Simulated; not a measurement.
# CH₉BOSi₂: single points with varied inputs, part 2 of 2

Gaussian basis; the settings change from run to run. The steps go on from the part before.

**6. B3LYP/6-31G***

Options: density fitting with def2-universal-jkfit, relativity set to scalar.

in.yaml

```yaml
crystal:
  periodic: [false, false, false]
  atoms:
    - {symbol: B, position_ang: [-1.565160, 1.999192, 1.283638]}
    - {symbol: C, position_ang: [-1.059444, 0.856508, 0.370643]}
    - {symbol: O, position_ang: [-0.374369, -0.188523, 1.033085]}
    - {symbol: Si, position_ang: [0.225192, -1.495688, 0.226726]}
    - {symbol: Si, position_ang: [1.910147, -0.911364, -1.304192]}
    - {symbol: H, position_ang: [-1.382366, 1.996264, 2.463219]}
    - {symbol: H, position_ang: [-2.153364, 2.902162, 0.762579]}
    - {symbol: H, position_ang: [-0.428420, 1.316441, -0.413284]}
    - {symbol: H, position_ang: [-1.928776, 0.467704, -0.191890]}
    - {symbol: H, position_ang: [-0.869380, -2.189000, -0.518334]}
    - {symbol: H, position_ang: [0.761501, -2.409326, 1.266097]}
    - {symbol: H, position_ang: [1.393508, 0.019669, -2.346092]}
    - {symbol: H, position_ang: [3.054832, -0.252721, -0.618386]}
    - {symbol: H, position_ang: [2.403199, -2.140518, -1.985009]}
basis:
  gaussian: {orbitals: "6-31G*", fitting: {mean_field: def2-universal-jkfit}}
hamiltonian: {xc: {name: B3LYP}, pseudopotentials: {relativity: scalar}}
```

Command:

```sh
$ dft run in.yaml --threads 4 --pin off --events-out ev --progress --plain --max-ram 10444MiB
```

The log of the run, shortened:

```text
Functional definition: B3LYP
  name "B3LYP"
  cite "Stephens, Devlin, Chabalowski & Frisch, J. Phys. Chem. 98, 11623 (1994) doi:10.1021/j100096a001"
  cite "Becke, Phys. Rev. A 38, 3098 (1988) doi:10.1103/PhysRevA.38.3098"
  cite "Lee, Yang & Parr, Phys. Rev. B 37, 785 (1988) doi:10.1103/PhysRevB.37.785"
  cite "Vosko, Wilk & Nusair, Can. J. Phys. 58, 1200 (1980) doi:10.1139/p80-159"
[...]
645 factors; integrals over basis functions are off by at most 7.7e-2 eV
[...]
mean field -19693.67652647 eV, -723.7292634944 hartree, gradient 3.2e-5 eV, S^2 0.000000; 0 other end points of the search recorded, 0 dependent functions left out
reference -19693.67683031 eV, -723.7292746602 hartree; 28, 28 occupied and 73, 73 virtual orbitals, 645 factors
Total energy: -19693.67683031 eV, -723.7292746602 hartree
Relativity: scalar
```

Wall time 0.95 s (4 threads of Arm Neoverse V2, shared host).

**7. SPW92/x2c-TZVPPall**

Set apart from the defaults: high accuracy.

Edit in.yaml of step 6 so:

```diff
@@ -18,3 +18,5 @@
 basis:
-  gaussian: {orbitals: "6-31G*", fitting: {mean_field: def2-universal-jkfit}}
-hamiltonian: {xc: {name: B3LYP}, pseudopotentials: {relativity: scalar}}
+  gaussian: {orbitals: x2c-TZVPPall}
+hamiltonian: {xc: {name: SPW92}}
+accuracy: high
+output: {forces: true}
```

Launched as before.

The log of the run, shortened:

```text
Functional definition: SPW92
  name "SPW92"
  cite "Dirac, Proc. Camb. Phil. Soc. 26, 376 (1930) doi:10.1017/S0305004100016108"
  cite "Slater, Phys. Rev. 81, 385 (1951) doi:10.1103/PhysRev.81.385"
  cite "Perdew & Wang, Phys. Rev. B 45, 13244 (1992) doi:10.1103/PhysRevB.45.13244"
[...]
5398 factors; integrals over basis functions are off by at most 1.3e-7 eV
[...]
mean field -19601.11900184 eV, -720.3278372019 hartree, gradient 4.8e-8 eV, S^2 0.000000; 0 other end points of the search recorded, 0 dependent functions left out
[...]
reference -19601.11900709 eV, -720.3278373948 hartree; 28, 28 occupied and 275, 275 virtual orbitals, 5398 factors
Total energy: -19601.11900709 eV, -720.3278373948 hartree
Relativity: scalar
Atom 0 at    -1.565160     1.999192     1.283638 Å, force     0.170062    -0.407697    -0.404076 eV/Å
[...]
Atom 4 at     1.910147    -0.911364    -1.304192 Å, force    -0.231752    -0.052794     0.215537 eV/Å
Atom 5 at    -1.382366     1.996264     2.463219 Å, force     0.046612    -0.031718     0.189216 eV/Å
Atom 6 at    -2.153364     2.902162     0.762579 Å, force    -0.088558     0.126957    -0.103201 eV/Å
Atom 7 at    -0.428420     1.316441    -0.413284 Å, force     0.168589     0.145392    -0.267716 eV/Å
Atom 8 at    -1.928776     0.467704    -0.191890 Å, force    -0.257863    -0.088456    -0.198163 eV/Å
Atom 9 at    -0.869380    -2.189000    -0.518334 Å, force    -0.121266    -0.058025    -0.085841 eV/Å
Atom 10 at     0.761501    -2.409326     1.266097 Å, force     0.048107    -0.069585     0.115647 eV/Å
Atom 11 at     1.393508     0.019669    -2.346092 Å, force    -0.045993     0.084815    -0.095576 eV/Å
Atom 12 at     3.054832    -0.252721    -0.618386 Å, force     0.101521     0.055100     0.057668 eV/Å
Atom 13 at     2.403199    -2.140518    -1.985009 Å, force     0.036565    -0.107674    -0.062191 eV/Å
Dipole moment:    -0.077610     0.031312    -0.199758 e Å
```

Run time: 24 s. Hardware: 4 threads of Arm Neoverse V2, shared host; peak memory 2.5 GiB.

Largest force 0.858 eV/Å, dipole 1.04 D.

**8. SVWN5/def2-mTZVP**

Options: charge -1, multiplicity 2.

Edit in.yaml of step 7 so:

```diff
@@ -18,5 +18,6 @@
 basis:
-  gaussian: {orbitals: x2c-TZVPPall}
-hamiltonian: {xc: {name: SPW92}}
-accuracy: high
+  gaussian: {orbitals: def2-mTZVP}
+total_charge: -1
+magnetization: {spin_polarized: true, initial_magnetization: 1}
+hamiltonian: {xc: {name: SVWN5}}
 output: {forces: true}
```

The command is unchanged.

The log of the run, shortened:

```text
Functional definition: SVWN5
  name "SVWN5"
  cite "Dirac, Proc. Camb. Phil. Soc. 26, 376 (1930) doi:10.1017/S0305004100016108"
  cite "Slater, Phys. Rev. 81, 385 (1951) doi:10.1103/PhysRev.81.385"
  cite "Vosko, Wilk & Nusair, Can. J. Phys. 58, 1200 (1980) doi:10.1139/p80-159"
[...]
1334 factors; their error is unknown
[...]
mean field -19566.17719428 eV, -719.0437494587 hartree, gradient 1.1e-5 eV, S^2 0.751320; 6 other end points of the search recorded, 0 dependent functions left out
[...]
reference -19566.17724791 eV, -719.0437514293 hartree; 29, 28 occupied and 104, 105 virtual orbitals, 1334 factors
Total energy: -19566.17724791 eV, -719.0437514293 hartree
Atom 0 at    -1.565160     1.999192     1.283638 Å, force    -0.220416    -0.009757     0.349198 eV/Å
Atom 1 at    -1.059444     0.856508     0.370643 Å, force    -0.386813     0.344637     0.004628 eV/Å
[...]
Atom 4 at     1.910147    -0.911364    -1.304192 Å, force    -0.914632    -0.011274     0.701558 eV/Å
Atom 5 at    -1.382366     1.996264     2.463219 Å, force     0.259041     0.091045     0.420416 eV/Å
Atom 6 at    -2.153364     2.902162     0.762579 Å, force    -0.367183     0.292168    -0.215402 eV/Å
Atom 7 at    -0.428420     1.316441    -0.413284 Å, force     0.720073    -0.162509    -0.451706 eV/Å
Atom 8 at    -1.928776     0.467704    -0.191890 Å, force    -0.097489    -0.209710    -0.233436 eV/Å
Atom 9 at    -0.869380    -2.189000    -0.518334 Å, force    -0.199951    -0.207722    -0.176761 eV/Å
Atom 10 at     0.761501    -2.409326     1.266097 Å, force     0.070915    -0.202742     0.255344 eV/Å
Atom 11 at     1.393508     0.019669    -2.346092 Å, force     0.067099     0.062846    -0.388617 eV/Å
Atom 12 at     3.054832    -0.252721    -0.618386 Å, force     0.313001     0.054341     0.044455 eV/Å
Atom 13 at     2.403199    -2.140518    -1.985009 Å, force     0.358867    -0.221741    -0.375912 eV/Å
Dipole moment:     0.891892    -1.176561    -0.848114 e Å
```

Run time: 4 s. Hardware: 4 threads of Arm Neoverse V2, shared host; peak memory 0.35 GiB.

Largest force 1.153 eV/Å, ⟨S²⟩ 0.751.

**9. B3LYP/def2-mTZVP**

This run has D3(BJ) dispersion.

Edit in.yaml of step 8 so:

```diff
@@ -19,5 +19,2 @@
   gaussian: {orbitals: def2-mTZVP}
-total_charge: -1
-magnetization: {spin_polarized: true, initial_magnetization: 1}
-hamiltonian: {xc: {name: SVWN5}}
-output: {forces: true}
+hamiltonian: {xc: {name: B3LYP}, dispersion: d3bj}
```

Launched as before.

The log of the run, shortened:

```text
Functional definition: B3LYP
  name "B3LYP"
  cite "Stephens, Devlin, Chabalowski & Frisch, J. Phys. Chem. 98, 11623 (1994) doi:10.1021/j100096a001"
  cite "Becke, Phys. Rev. A 38, 3098 (1988) doi:10.1103/PhysRevA.38.3098"
  cite "Lee, Yang & Parr, Phys. Rev. B 37, 785 (1988) doi:10.1103/PhysRevB.37.785"
  cite "Vosko, Wilk & Nusair, Can. J. Phys. 58, 1200 (1980) doi:10.1139/p80-159"
[...]
1352 factors; their error is unknown
[...]
mean field -19664.74903291 eV, -722.6661977140 hartree, gradient 2.6e-5 eV, S^2 0.000000; 0 other end points of the search recorded, 0 dependent functions left out
reference -19664.74937316 eV, -722.6662102176 hartree; 28, 28 occupied and 105, 105 virtual orbitals, 1352 factors
Total energy: -19665.28063377 eV, -722.6857336850 hartree
```

Run time: 1.6 s. Hardware: 4 threads of Arm Neoverse V2, shared host; peak memory 0.27 GiB.

**10. LC-wPBE/def2-SVPD**

This run has multiplicity 3, atoms shaken by 0.08 Å, relativity set to scalar, high accuracy, the search for lower states set to light.

in.yaml

```yaml
crystal:
  periodic: [false, false, false]
  atoms:
    - {symbol: B, position_ang: [-1.556977, 2.016926, 1.309074]}
    - {symbol: C, position_ang: [-0.995328, 0.910429, 0.447601]}
    - {symbol: O, position_ang: [-0.286663, -0.237224, 1.219674]}
    - {symbol: Si, position_ang: [0.165874, -1.631717, 0.205684]}
    - {symbol: Si, position_ang: [1.902822, -0.894013, -1.353231]}
    - {symbol: H, position_ang: [-1.482311, 1.921298, 2.590425]}
    - {symbol: H, position_ang: [-1.990533, 2.892792, 0.839279]}
    - {symbol: H, position_ang: [-0.557581, 1.273159, -0.411719]}
    - {symbol: H, position_ang: [-1.870499, 0.558414, -0.158259]}
    - {symbol: H, position_ang: [-0.867019, -2.176692, -0.442706]}
    - {symbol: H, position_ang: [0.549399, -2.435707, 1.253461]}
    - {symbol: H, position_ang: [1.337920, 0.027873, -2.373173]}
    - {symbol: H, position_ang: [3.028732, -0.184360, -0.594331]}
    - {symbol: H, position_ang: [2.406517, -2.166497, -2.060336]}
basis:
  gaussian: {orbitals: def2-SVPD}
magnetization: {spin_polarized: true, initial_magnetization: 2}
hamiltonian: {xc: {name: LC-wPBE}, pseudopotentials: {relativity: scalar}}
accuracy: high
scf: {lower_state_search: light}
output: {forces: true}
```

The command is unchanged.

The log of the run, shortened:

```text
Functional definition: LC-wPBE
  name "LC-wPBE"
  cite "Vydrov & Scuseria, J. Chem. Phys. 125, 234109 (2006) doi:10.1063/1.2409292"
  cite "Heyd & Scuseria, J. Chem. Phys. 120, 7274 (2004) doi:10.1063/1.1668634"
  cite "Ernzerhof & Perdew, J. Chem. Phys. 109, 3313 (1998) doi:10.1063/1.476928"
  cite "Perdew, Burke & Ernzerhof, Phys. Rev. Lett. 77, 3865 (1996) doi:10.1103/PhysRevLett.77.3865"
  parent pbe
[...]
3680 factors; integrals over basis functions are off by at most 3.8e-9 eV
1093 factors; integrals over basis functions are off by at most 1.8e-9 eV
[...]
mean field -19671.31621146 eV, -722.9075370740 hartree, gradient 6.7e-8 eV, S^2 2.011973; 6 other end points of the search recorded, 0 dependent functions left out
[...]
reference -19671.31621146 eV, -722.9075370740 hartree; 29, 27 occupied and 154, 156 virtual orbitals, 3680 factors
[...]
Atom 4 at     1.902822    -0.894013    -1.353231 Å, force     0.572192     0.063265     0.037773 eV/Å
Atom 5 at    -1.482311     1.921298     2.590425 Å, force    -0.214996     0.199365    -1.652627 eV/Å
Atom 6 at    -1.990533     2.892792     0.839279 Å, force    -1.685362     3.088774    -1.686805 eV/Å
Atom 7 at    -0.557581     1.273159    -0.411719 Å, force     2.550304     0.921404    -1.907830 eV/Å
Atom 8 at    -1.870499     0.558414    -0.158259 Å, force    -0.169256    -0.563398     0.839270 eV/Å
Atom 9 at    -0.867019    -2.176692    -0.442706 Å, force    -2.857011    -1.060517    -2.580142 eV/Å
Atom 10 at     0.549399    -2.435707     1.253461 Å, force     1.050703    -1.337739     2.242972 eV/Å
Atom 11 at     1.337920     0.027873    -2.373173 Å, force    -0.081970     0.031281    -0.240367 eV/Å
Atom 12 at     3.028732    -0.184360    -0.594331 Å, force    -0.632947    -0.539889    -0.190223 eV/Å
Atom 13 at     2.406517    -2.166497    -2.060336 Å, force    -0.181484     0.611389     0.308892 eV/Å
Dipole moment:    -0.011220     0.260146    -0.492642 e Å
```

Run time: 32 s. Hardware: 4 threads of Arm Neoverse V2, shared host; peak memory 1.5 GiB.

Largest force 5.161 eV/Å, dipole 2.68 D, ⟨S²⟩ 2.012.

**11. All runs side by side**

```csv
level,charge,multiplicity,geometry,functions,energy (eV),time
B2PLYP/6-31++G**,1,2,relaxed,157,-19640.507,24 s
PBE0-DH/def2-SVPD,0,1,relaxed,183,-19641.556,12 s
revPBE0/def2-TZVPP,0,1,scaled,303,-19659.345,3.1 s
PBE0/def2-TZVP,0,1,relaxed,221,-19652.593,4.4 s
B3LYP/6-31G*,0,1,relaxed,101,-19693.677,0.95 s
SPW92/x2c-TZVPPall,0,1,relaxed,303,-19601.119,24 s
SVWN5/def2-mTZVP,-1,2,relaxed,133,-19566.177,4 s
B3LYP/def2-mTZVP,0,1,relaxed,133,-19665.281,1.6 s
LC-wPBE/def2-SVPD,0,3,shaken,183,-19671.316,32 s
```

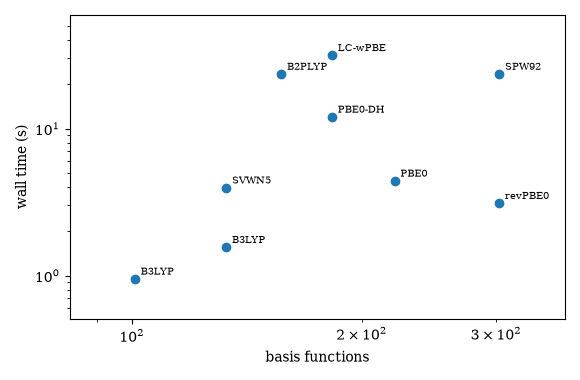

Wall time against the number of basis functions (shared host).

**12. What came out**

What follows sums up all 2 parts.

| quantity | value |
| --- | --- |
| runs | 9 |
| quickest | B3LYP/6-31G*, 0.95 s |
| slowest | LC-wPBE/def2-SVPD, 32 s |
| spread of total energies, same state and geometry | 92.6 eV |
| dipole, same state and geometry | 1.04 to 1.11 D |

**Reading.** LC-wPBE/def2-SVPD took 33 times as long as B3LYP/6-31G*. The jobs differ in tasks and options as well as level. Total energies at one charge and spin differ by 93 eV between levels, so only differences within one level mean anything. Some of these runs are scalar-relativistic and others not, which shifts the totals of all-electron atoms past neon by several eV an atom and more; core potentials, where a basis has them, take the core out of the total altogether. At the PBE0-D4/def2-TZVP geometry and in the same state, the sound runs without point charges leave forces up to 0.88 eV/Å (PBE0-DH/def2-SVPD). At that geometry and state the dipole changes by 7 % between the lowest and highest value.
